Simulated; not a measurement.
# The hydrogen on a lattice site H_O in ZnO (P6_3mc) at charge +1, part 2 of 2

How does the lattice of ZnO (P6_3mc) respond to H_O at charge +1, and which states lie at the filling edge? The model is a cell of 72 host atoms with 1 O taken out and 1 H put in.

Plane-wave PAW DFT, r2SCAN; relaxation and single points of a defect supercell at fixed charge in a uniform background.

So far: The structure; Geometry, r2SCAN.

## 2. Geometry, r2SCAN (continued)

Level of this step: plane-wave PAW DFT, r2SCAN; relaxation of all atoms of a defect supercell at fixed charge in a uniform background; PAW set soft_1.

The steps of the relaxation:

| step | energy less that of the first step (eV) | largest force component (eV/Å) |
| --- | --- | --- |
| 1 | 0.0000 | 1.5223 |
| 2 | -0.8553 | 0.8931 |
| 3 | -1.3521 | 0.1479 |
| 4 | -1.3640 | 0.0356 |
| 5 | -1.3652 | 0.0163 |

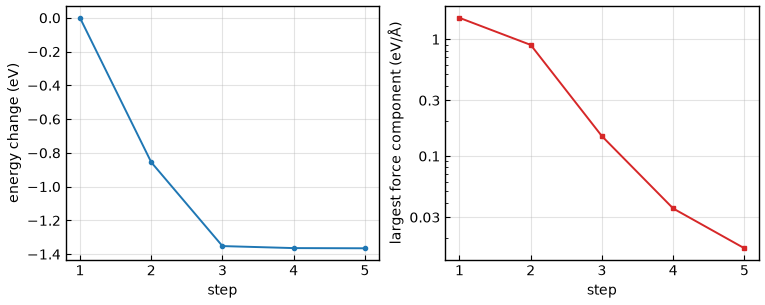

Energy and largest force along the relaxation.

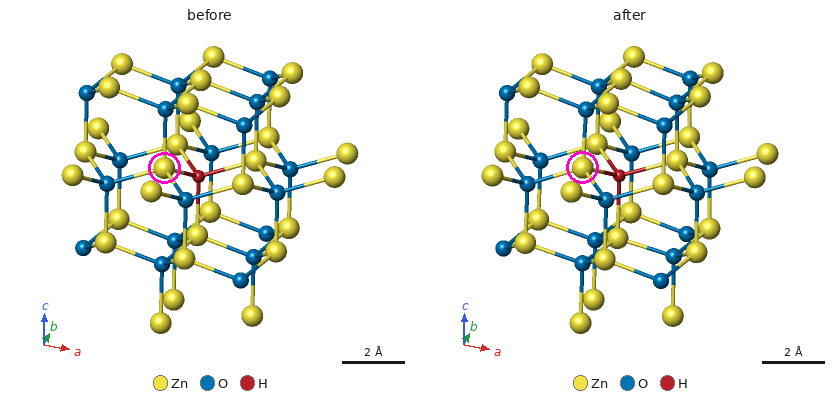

Before and after: the atoms that start within 5 Å of the centre. Zn30, which moves most, is ringed if it is among them.

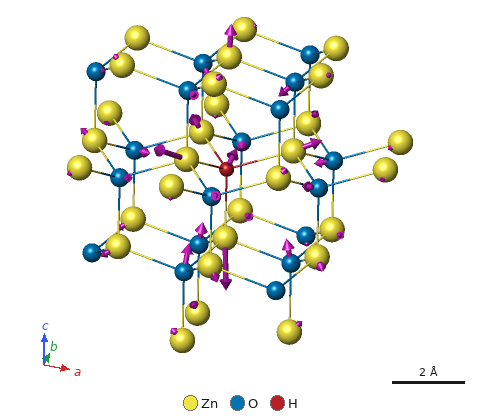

Displacements in the relaxation from the typed sites near the centre, exaggerated, the mean shift taken out; the longest in the cell stands for 0.09 Å.

The atoms that moved most (Å, from the sites as typed, ahead of the random displacement, the mean shift of all atoms taken out):

| atom | dx | dy | dz | length |
| --- | --- | --- | --- | --- |
| Zn30 | -0.002 | -0.084 | 0.033 | 0.091 |
| Zn33 | 0.001 | 0.004 | -0.086 | 0.086 |
| Zn37 | 0.002 | 0.000 | 0.047 | 0.047 |
| Zn38 | -0.035 | 0.023 | 0.015 | 0.044 |
| O28 | -0.001 | 0.012 | 0.040 | 0.042 |
| Zn62 | 0.030 | 0.022 | 0.015 | 0.040 |
| H35 | -0.004 | 0.029 | 0.026 | 0.040 |
| O39 | -0.004 | 0.003 | 0.037 | 0.038 |

The largest force component ends at 0.0163 eV/Å, within the tolerance of 0.02 eV/Å. The energy fell by 1.37 eV, counted from the randomly displaced start.

Neighbours of H35 at the end:

| atom | distance (Å) |
| --- | --- |
| Zn38 | 1.989 |
| Zn62 | 1.992 |
| Zn30 | 2.081 |
| Zn33 | 2.091 |
| O40 | 3.144 |
| O64 | 3.151 |
| O32 | 3.181 |
| O43 | 3.186 |
| O36 | 3.186 |
| O67 | 3.188 |
| O60 | 3.188 |
| O28 | 3.205 |
| O11 | 3.206 |
| O59 | 3.213 |
| O3 | 3.242 |
| O27 | 3.242 |

## 3. Single point on the relaxed structure

The relaxed structure is kept and the sampling changed to a 2×2×2 shifted mesh. This run also reports how far each state near the gap is spread.

The sampling is now a 2×2×2 shifted mesh.

The input, qp1.point/input.yaml:

```yaml
crystal:
  checkpoint: "../qp1.relax.run"
  host: checkpoint
total_charge: 1
basis:
  ecutwfc: 500
  xc_grid: 2
hamiltonian:
  xc: r2scan
  pseudopotentials: { kind: paw, paw: { folder: soft_1 } }
kpoints:
  mp_grid: { grid: [2, 2, 2], shift: [0.5, 0.5, 0.5] }
scf:
  occupations: { method: fermi_dirac, width: 0.01 }
  max_iter: 60
output:
  forces: true
  eigenvalues: true
  charged_corrections:
    epsilon: [5.3, 5.3, 5.34]
    static_epsilon: [10.07, 10.07, 10.93]
    defect_position: [0.555556, 0.444444, 0.439946]
  eigenstates: { localisation: true }
  populations: true
  band_densities: [{ bands: [v1, v1] }, { bands: [c1, c1] }]
  write_density: true
  write_potential: true
  volumetric_format: npy
  elf: true
checkpoint:
  read: "../qp1.relax.run"
  write: "../qp1.point.run"
  compress: false
  write_wavefunctions: false
  write_every: 100000
```

The run is started by

```console
$ dft run input.yaml --threads 4 --pin off --max-ram 15073MiB --backend cpu --events-out ev --progress --plain --runs-dir out
```

Numbers of over 12 decimals in the logs are rounded to 6 here.

What it wrote:

```text
[...]
crystal.checkpoint: the structure is that of <dir>, a `relax` run, at its step 5: its result, under r2scan at a charge of 1 e; 72 atoms read, 0 with a starting moment; crystal.structure_sha256 for this input is
[...]
Crystal: 72 atoms, lattice volume = 850.248 Å³
Basis set: ecut = 500 eV, 21561 PW (Γ), exchange–correlation on 144×144×160 points (8 copies of the dense FFT grid, shifted against one another)
Bands: 393, of which v1, the nominal top of the filled ones, is band 321 counted from 1 (320 counted from 0)
Symmetry: 1 space group operations
[...]
k-points: 4 of 8 (time reversal used)
[...]
Stability of the state it starts from, as read at its close in the unpolarized treatment: not read negative (Ritz values of 1 − χ₀K, real part plus size of imaginary part, from 1.1 to 1.1, by its mixing steps under no symmetry)
[...]
SCF iter   7: F=-139671.991675 eV  HF=-139671.991675 eV  |F-HF|=4.95e-10  |Δ(HF+E_count)|=   1.65e-7  Δρ=3.19e-6  dr2=8.70e-8  dr2_τ=5.30e-9  ethr=1.56e-11  ⟨swp⟩=8.5  Hψ=11214  notcnv=0
SCF 1 converged in 7 iterations: F = -139671.991675 eV  dr2 = 8.70e-8
[...]
SCF converged after 7 iterations
Free energy (F): -139671.991675 eV
[...]
Internal energy: -139671.991675 eV  (E = F + TS)
E sigma→0 (E₀):  -139671.991675 eV
Fermi energy:    7.859789 eV
[...]
--- Forces (eV/Å), atoms counted from 1 ---
  atom   1  Zn    -0.00546665     0.01027871    -0.01475638
  atom   2  Zn     0.00460303    -0.01178295     0.00272625
  [... 25 atoms left out ...]
  atom  28  O      0.00014851    -0.00340823    -0.00821428
  [... 1 atom left out ...]
  atom  30  Zn     0.00531542     0.01718771    -0.01027892
  [... 2 atoms left out ...]
  atom  33  Zn    -0.00530109    -0.00122730    -0.01336134
  [... 1 atom left out ...]
  atom  35  H      0.00870681    -0.00978417     0.01411857
  atom  36  O      0.00347044    -0.00406715     0.00524727
  [... 1 atom left out ...]
  atom  38  Zn     0.01142807    -0.00485738     0.00511436
  [... 1 atom left out ...]
  atom  40  O      0.00456352    -0.00005472    -0.00815259
  [... 19 atoms left out ...]
  atom  60  O     -0.00086204     0.00063373    -0.01007770
  [... 1 atom left out ...]
  atom  62  Zn    -0.00038718    -0.01194095    -0.00414529
  [... 1 atom left out ...]
  atom  64  O      0.01158117     0.00060965    -0.01639144
  [... 8 atoms left out ...]
  max |Σ_I F_I| component: 3.67e-2 eV/Å
[...]
F Makov-Payne    = n/a  (the rows are of the electrons' constant alone; dft place-levels tells what screens the charge)
[...]
--- Band table (eV) ---
[...]
[... further k-points left out ...]
--- Löwdin populations: 72 sites ---
  site symbol       q [e]
     0     Zn     10.5130
     1     Zn     10.5146
  [... 25 atoms left out ...]
    27      O      7.3094
  [... 1 atom left out ...]
    29     Zn     10.5486
  [... 2 atoms left out ...]
    32     Zn     10.5475
  [... 1 atom left out ...]
    34      H      1.5954
    35      O      7.3099
  [... 1 atom left out ...]
    37     Zn     10.5474
  [... 1 atom left out ...]
    39      O      7.3090
  [... 19 atoms left out ...]
    59      O      7.3098
  [... 1 atom left out ...]
    61     Zn     10.5478
  [... 1 atom left out ...]
    63      O      7.3088
  [... 8 atoms left out ...]
  spilling = 0.009133 (of n_electrons = 642.000000)
--- Band densities, each state counted as filled ---
  window                                       electrons  max residual (eV)  cut levels
  bands: [v1, v1]                               2.000000             1.2e-9           0
  bands: [c1, c1]                               2.000000             5.8e-5           0
```

The job ended after 2.9 min (4 threads of Arm Neoverse V2, shared host; peak memory 7.3 GiB).

Under r2SCAN at a 2×2×2 shifted mesh the largest force component on this structure is 0.02 eV/Å.

From eigenstates.tsv, first k-point; energies on the run's zero. The participation number counts the atoms that a state is spread over, of 72; bands count from 0.

| spin | band | energy (eV) | occupation | participation | largest share on | share |
| --- | --- | --- | --- | --- | --- | --- |
| both | 315 | 6.363 | 2.00 | 47.1 | O72 | 0.05 |
| both | 316 | 6.419 | 2.00 | 53.9 | O47 | 0.04 |
| both | 317 | 6.437 | 2.00 | 49.7 | O44 | 0.03 |
| both | 318 | 6.452 | 2.00 | 50.0 | O31 | 0.04 |
| both | 319 | 6.572 | 2.00 | 54.7 | O55 | 0.03 |
| both | 320 | 6.657 | 2.00 | 51.4 | O23 | 0.04 |
| both | 321 | 9.429 | 0.00 | 68.1 | Zn62 | 0.03 |
| both | 322 | 10.118 | 0.00 | 51.7 | H35 | 0.05 |
| both | 323 | 10.154 | 0.00 | 50.1 | H35 | 0.05 |
| both | 324 | 10.718 | 0.00 | 61.5 | Zn69 | 0.03 |
| both | 325 | 10.859 | 0.00 | 32.1 | H35 | 0.09 |

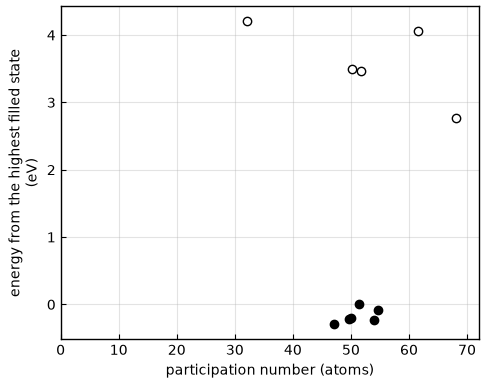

States next to the filling edge at the first k-point: energy against spread. Filled marks are occupied, open marks empty.

Under r2SCAN at the first k-point of a 2×2×2 shifted mesh, the highest filled state is spread over 51 of 72 atoms, and the lowest empty one, 2.77 eV above it, is spread over 68 of 72 atoms.

Valence electrons by atom (Löwdin), nearest atoms first, with the excess over far atoms of the same element, which can also hold differences between inequivalent host sites (the log counts sites from 0):

| atom | distance from the centre (Å) | electrons | excess |
| --- | --- | --- | --- |
| H35 | 0.04 | 1.595 | - |
| Zn62 | 2.01 | 10.548 | 0.031 |
| Zn38 | 2.01 | 10.547 | 0.031 |
| Zn30 | 2.06 | 10.549 | 0.032 |
| Zn33 | 2.07 | 10.548 | 0.031 |
| O28 | 3.17 | 7.309 | -0.001 |
| O64 | 3.17 | 7.309 | -0.002 |
| O40 | 3.17 | 7.309 | -0.001 |

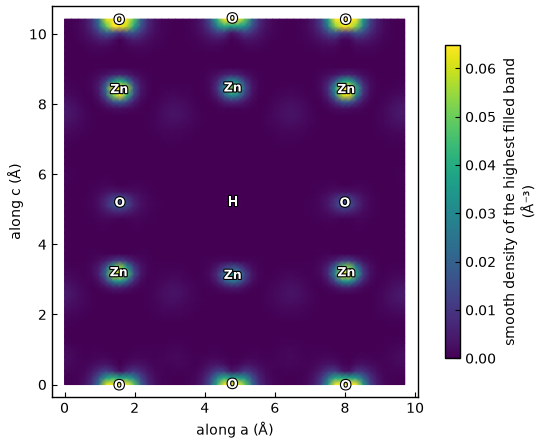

Smooth density of the highest filled band in the ac plane at fractional y = 0.444, through the centre, with atoms of Zn and O and H within 0.45 Å of it.

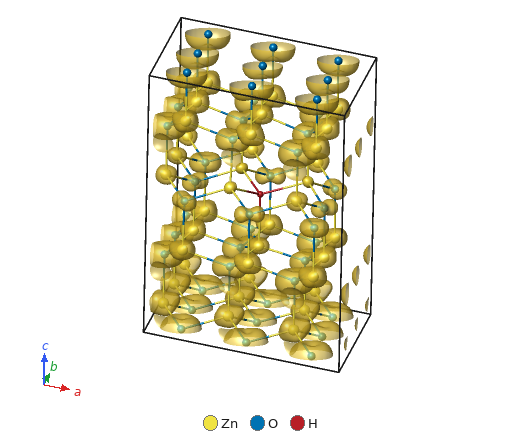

Surface of smooth density of the highest filled band = 0.0082 Å⁻³, which holds about 70 % of the integral of its size.

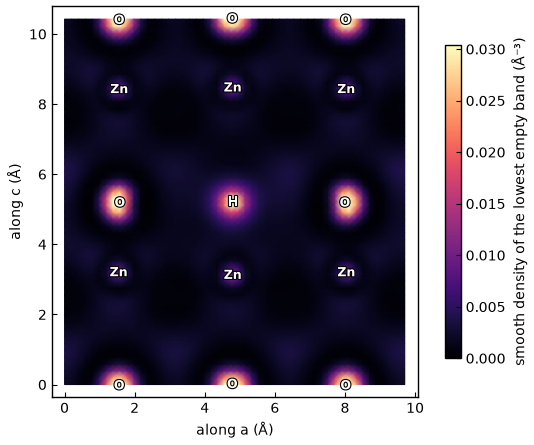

Smooth density of the lowest empty band in the ac plane at fractional y = 0.444, through the centre, with atoms of Zn and O and H within 0.45 Å of it.

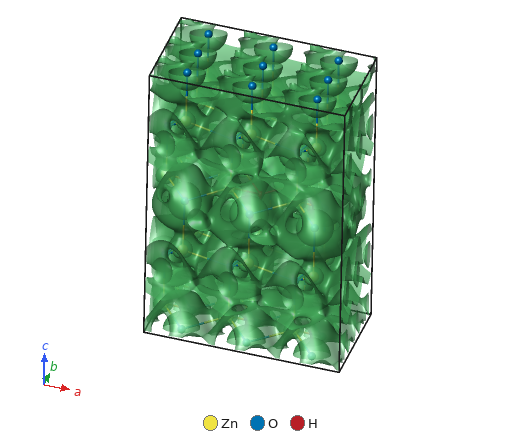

Surface of smooth density of the lowest empty band = 0.002 Å⁻³, which holds about 70 % of the integral of its size.

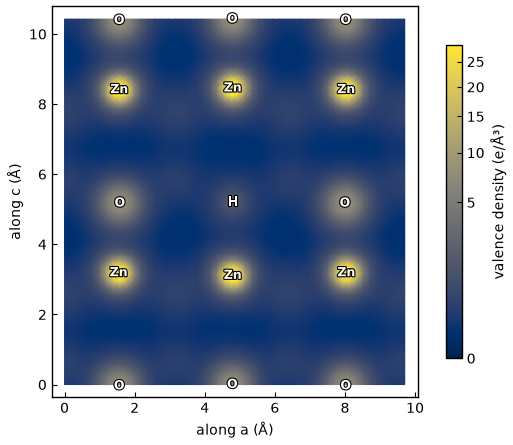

Valence density in the ac plane at fractional y = 0.444, through the centre, with atoms of Zn and O and H within 0.45 Å of it. It is the smooth field of the valence electrons, not physical close to the nuclei. The colour scale is stretched toward low values.

From the caveats of place-levels on the r2SCAN run of this state at a 2×2×2 shifted mesh, each cut to its opening words:

- charge +1: how wide its charge is, is not read beside other atoms or cores, and a band state would take no correction

## 4. Results

```yaml
charge: +1
total_moment: none, the run has no spin polarisation
energy_gained_in_the_first_finished_relaxation_of_this_state_as_set_up: 1.37 eV, from the randomly displaced start
largest_displacement_from_the_ideal_sites: 0.09 Å
neighbours_of_h35: Zn 1.99, Zn 1.99, Zn 2.08, Zn 2.09, O 3.14, O 3.15, O 3.18, O 3.19, O 3.19, O 3.19, O 3.19, O 3.21, O 3.21 Å
move_of_h35_off_its_site: 0.04 Å
highest_filled_state_at_the_first_k_point: spread over 51 of 72 atoms
lowest_empty_state_at_the_first_k_point: 2.77 eV above it, spread over 68 of 72 atoms
```

What this shows: At charge +1 the cell relaxes by 1.37 eV from its start (a figure that depends in part on that start) in its first finished relaxation; after the last one (r2SCAN) atoms stand up to 0.09 Å from the ideal sites; at the first k-point the highest filled state is spread over 51 of 72 atoms and the lowest empty one lies 2.77 eV above it. place-levels (r2SCAN) holds charge +1 at 0 μB, and puts (+2/+1) at 0.00 eV (with band filling) and (+1/0) at 1.26 eV (with band filling) above the valence top, with a gap of 1.23 eV. The energy fell by 1.365 eV from the randomly displaced start; against the sites as typed, Zn30 ends farthest off, by 0.09 Å, once the mean shift is taken out. Against a neutral run at the same places, place-levels reads the difference in charge as wide (3.58 Å where it is widest against the cell, wide from 1.46 Å); the carrier so read can be that of either run. Keep in mind: r2SCAN makes the gap too small and tends to spread out bound carriers.

[Logs are printed without paths, hosts, clocks, repeated set-up lines and the standing remarks that a program may print on its own settings, such as how far it seeks lower states.]

[Hosts, paths, dates, database ids (printed as entryN), source tags and the programs' standing remarks are cut or masked in the printed files.]

[A defect's name tells the site on which it was built; relaxed atoms can leave that site.]

[For some hosts the program warned that the k-mesh of the response run may be too coarse for force constants and the static dielectric constant; such warnings are not shown here.]
